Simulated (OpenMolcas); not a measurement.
**Multiconfigurational calculation for Cu³⁺**

Cu³⁺, among 6 point charges of −2 e at 2.2 Å, trigonal antiprism (D3d), axial distortion 1.07, whose field is part of the energies. Computed at this level: state-averaged SS-CASPT2, IPEA shift 0.25, imaginary shift 0.1 hartree, closed shells 3s 3p correlated, active space 8 electrons in the shell 3d, basis ANO-RCC-VDZP, DKH2 scalar Hamiltonian, spin-orbit coupling by RASSI with atomic mean-field integrals (OpenMolcas).

## Key numbers

```
                                 quantity                      value
                                  outcome                  converged
      energy of the lowest spin-free term        −1659.99820 hartree
    energy of the lowest spin-orbit level        −1660.00269 hartree
                CASPT2 correlation energy            −0.4161 hartree
largest spread among components of a term                  24.8 cm⁻¹
                  lowest reference weight                      0.943
                                 hardware  1 CPU thread, shared host
                                wall time                      1.9 s
```

## Remarks

To bear in mind: point charges lack covalency, field too small at true ligand charges.

## The input
```
&GATEWAY
Coord
1

Cu 0.0 0.0 0.0
Basis=ANO-RCC-VDZP
Group=XYZ
NoMove
AngMom=0.0 0.0 0.0
AMFI
XField
3 Angstrom 0
0.000000 1.877153 1.147299 -2.000000
1.625662 -0.938577 1.147299 -2.000000
1.625662 0.938577 -1.147299 -2.000000
&SEWARD
&RASSCF
FileOrb=start.orb
Symmetry=1
Spin=3
nActEl=8 0 0
Inactive=3 6
Ras2=5 0
CIRoot=10 10 1
SDav=10
CIMx=300
Iter=120 100
PrWF=0.3
OrbListing=Nothing
MaxOrb=0
>>> COPY $Project.JobIph JOB001
&RASSCF
FileOrb=start.orb
Symmetry=1
Spin=1
nActEl=8 0 0
Inactive=3 6
Ras2=5 0
CIRoot=15 15 1
SDav=15
CIMx=300
Iter=120 100
PrWF=0.3
OrbListing=Nothing
MaxOrb=0
>>> COPY $Project.JobIph JOB002
&RASSI
NrOfJobIphs=2 10 15
1 2 3 4 5 6 7 8 9 10
1 2 3 4 5 6 7 8 9 10 11 12 13 14 15
IphNames
JOB001
JOB002
EJob
SpinOrbit
DIPRint=1.0
SOCoupling=1000.0
Subsets=2
Property=9
'ANGMOM' 1 'ANGMOM' 2 'ANGMOM' 3 'MLTPL  1' 1 'MLTPL  1' 2 'MLTPL  1' 3
'AMFI' 1 'AMFI' 2 'AMFI' 3
SOProperty=3
'ANGMOM' 1 'ANGMOM' 2 'ANGMOM' 3
>>> COPY JOB001 $Project.JobIph
&CASPT2
Multistate=10 1 2 3 4 5 6 7 8 9 10
NoMult
Frozen=2 3
IPEA=0.25
Imaginary=0.1
MaxIter=60
WThr=0.0 0.3 0.05
PrWF=0.5
NoMix
>>> COPY JOB002 $Project.JobIph
&CASPT2
Multistate=15 1 2 3 4 5 6 7 8 9 10 11 12 13 14 15
NoMult
Frozen=2 3
IPEA=0.25
Imaginary=0.1
MaxIter=60
WThr=0.0 0.3 0.05
PrWF=0.5
NoMix
```

The file start.orb holds starting orbitals from an earlier step. A driver script formed the levels outside the program, from RASSI's spin-orbit matrix and the CASPT2 energies (for multi-state variants, the effective Hamiltonian), averaged over the components of each term or state. The log and the time are those of the CASPT2 step.

Run as:
```bash
OMP_NUM_THREADS=1 MOLCAS_MEM=1689 MOLCAS_PROJECT=a pymolcas a.inp > a.log  # once for each step of the input, in one work folder
```

## Output (extracts)
```
--- CASPT2 ---
Orbital specifications:
      -----------------------

      Symmetry species                           1   2
                                                ag  au
      Frozen orbitals                            2   3
      Inactive orbitals                          1   3
      Active orbitals                            5   0
      Secondary orbitals                         7  13
      Deleted orbitals                           0   0
      Number of basis functions                 15  19
Type of calculation                        SS-CASPT2
      Fock operator                              state-specific
      IPEA shift                                 0.25
      Real shift                                 0.00
      Imaginary shift                            0.10
      The input orbitals will be transformed to quasi-canonical
Reference energy:       -1659.5821064402
      E2 (Non-variational):      -0.4160129842
      Shift correction:          -0.0000771311
      E2 (Variational):          -0.4160901154
      Total energy:           -1659.9981965555
      Residual norm:              0.0000000419
      Reference weight:           0.95041
      Contributions to the CASPT2 correlation energy
      Active & Virtual Only:         -0.2016179802
      One Inactive Excited:          -0.1652904744
      Two Inactive Excited:          -0.0491045297
Reference energy:       -1659.5757260996
      E2 (Non-variational):      -0.4190897005
      Shift correction:          -0.0000799582
      E2 (Variational):          -0.4191696586
      Total energy:           -1659.9948957582
      Residual norm:              0.0000000434
      Reference weight:           0.94943
      Contributions to the CASPT2 correlation energy
      Active & Virtual Only:         -0.2035737075
      One Inactive Excited:          -0.1662631179
      Two Inactive Excited:          -0.0492528751
::    CASPT2 Root  1     Total energy:  -1659.99819656
::    CASPT2 Root  2     Total energy:  -1659.99489576
::    CASPT2 Root  3     Total energy:  -1659.99036365
::    CASPT2 Root  4     Total energy:  -1659.99044571
::    CASPT2 Root  5     Total energy:  -1659.98206728
::    CASPT2 Root  6     Total energy:  -1659.98213608
::    CASPT2 Root  7     Total energy:  -1659.97968053
::    CASPT2 Root  8     Total energy:  -1659.90725232
::    CASPT2 Root  9     Total energy:  -1659.89598040
::    CASPT2 Root 10     Total energy:  -1659.89602825
--- CASPT2 ---
Orbital specifications:
      -----------------------

      Symmetry species                           1   2
                                                ag  au
      Frozen orbitals                            2   3
      Inactive orbitals                          1   3
      Active orbitals                            5   0
      Secondary orbitals                         7  13
      Deleted orbitals                           0   0
      Number of basis functions                 15  19
Type of calculation                        SS-CASPT2
      Fock operator                              state-specific
      IPEA shift                                 0.25
      Real shift                                 0.00
      Imaginary shift                            0.10
      The input orbitals will be transformed to quasi-canonical
Reference energy:       -1659.4931267700
      E2 (Non-variational):      -0.4321626283
      Shift correction:          -0.0000831833
      E2 (Variational):          -0.4322458116
      Total energy:           -1659.9253725816
      Residual norm:              0.0000000332
      Reference weight:           0.94750
      Contributions to the CASPT2 correlation energy
      Active & Virtual Only:         -0.2075876868
      One Inactive Excited:          -0.1674570368
      Two Inactive Excited:          -0.0571179047
Reference energy:       -1659.4931267660
      E2 (Non-variational):      -0.4321038722
      Shift correction:          -0.0000831272
      E2 (Variational):          -0.4321869994
      Total energy:           -1659.9253137654
      Residual norm:              0.0000000323
      Reference weight:           0.94752
      Contributions to the CASPT2 correlation energy
      Active & Virtual Only:         -0.2075291601
      One Inactive Excited:          -0.1674781419
      Two Inactive Excited:          -0.0570965701
::    CASPT2 Root  1     Total energy:  -1659.92537258
::    CASPT2 Root  2     Total energy:  -1659.92531377
::    CASPT2 Root  3     Total energy:  -1659.92308680
::    CASPT2 Root  4     Total energy:  -1659.91752889
::    CASPT2 Root  5     Total energy:  -1659.91752293
::    CASPT2 Root  6     Total energy:  -1659.87391467
::    CASPT2 Root  7     Total energy:  -1659.87399303
::    CASPT2 Root  8     Total energy:  -1659.87421919
::    CASPT2 Root  9     Total energy:  -1659.87311326
::    CASPT2 Root 10     Total energy:  -1659.86698995
::    CASPT2 Root 11     Total energy:  -1659.86695370
::    CASPT2 Root 12     Total energy:  -1659.85818970
::    CASPT2 Root 13     Total energy:  -1659.85807669
::    CASPT2 Root 14     Total energy:  -1659.85658573
::    CASPT2 Root 15     Total energy:  -1659.71176594
```

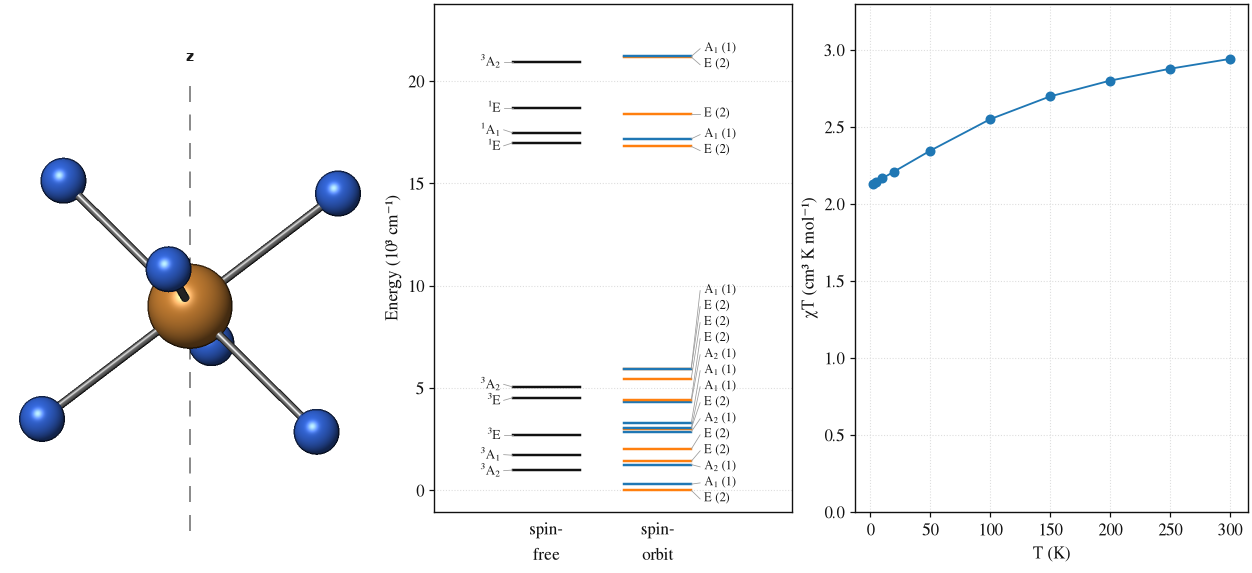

*Cu³⁺ (3d⁸) among 6 point charges of −2 e at 2.2 Å, arranged as: trigonal antiprism (D3d), axial distortion 1.07, with its levels and susceptibility. Labels give the representation in O, Td, D4 or D3 as the site allows (double group for half-integer spin) where it could be assigned and, in brackets, the degeneracy; spin-free states, where drawn, share the zero of the spin-orbit levels. Powder susceptibility by Van Vleck's formula.*

The ground level is E, doubly degenerate, 100 % from states of spin multiplicity 3. Its principal g values are 0.00, 0.00 and 8.23, easy-axis. The next level lies at 299 cm⁻¹ (A₁). The lowest spin-free state is ³A₂, from the free-ion F term; of the same spin there follow at 724 cm⁻¹ (³A₁), 1,710 cm⁻¹ (³E) and 3,530 cm⁻¹ (³E) above it. χT is 2.13 cm³ K mol⁻¹ at 2 K and 2.94 at 300 K, an effective moment of 4.85 μB.
